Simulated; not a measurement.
# The band structure of HgS

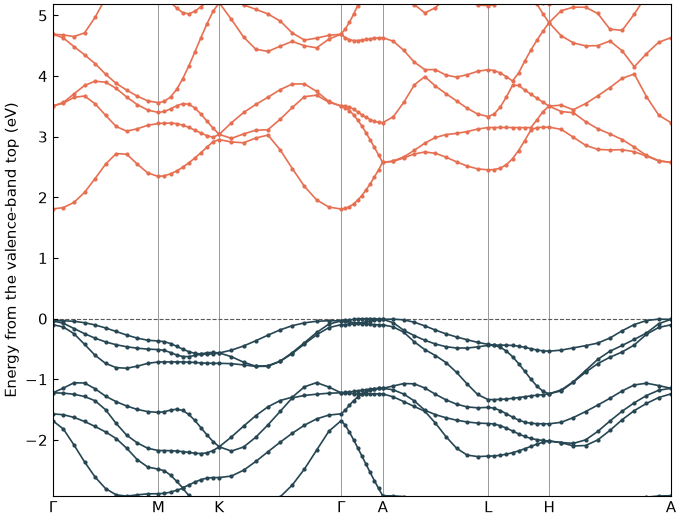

HgS in the trigonal space group P3₂21, with a = 4.451 Å and c = 9.762 Å. These bands were computed with PBE (a plane-wave cutoff of 420 eV and 6 × 6 × 2 k-points). Dots are the computed points. Zero is the top of the valence band.

Along this path the valence-band top lies between A and Γ (about 30 % of the way from A) and the conduction-band bottom at Γ. The gap between them is 1.81 eV and indirect; the smallest vertical gap is 1.85 eV, at Γ. Another maximum, between A and H (about 10 % of the way from A), lies only 8 meV lower. PBE as a rule gives too small a gap, so the measured one is probably larger. No spin–orbit coupling is included, which for Hg changes the bands noticeably.

| point | highest filled (eV) | lowest empty (eV) | difference (eV) |
| --- | --- | --- | --- |
| Γ | −0.04 | 1.81 | 1.85 |
| M | −0.37 | 2.35 | 2.71 |
| K | −0.57 | 2.95 | 3.52 |
| A | −0.01 | 2.58 | 2.59 |
| L | −0.42 | 2.45 | 2.88 |
| H | −0.54 | 3.16 | 3.69 |

The run (SCF and bands, PBE, HgS, 6 atoms, k-mesh 6×6×2, cutoff 420 eV) took 5.8 s on 1 × NVIDIA H100 80GB HBM3 (shared by up to 6 runs) with 3 threads of AMD EPYC 7R13 (Zen 3), shared host.
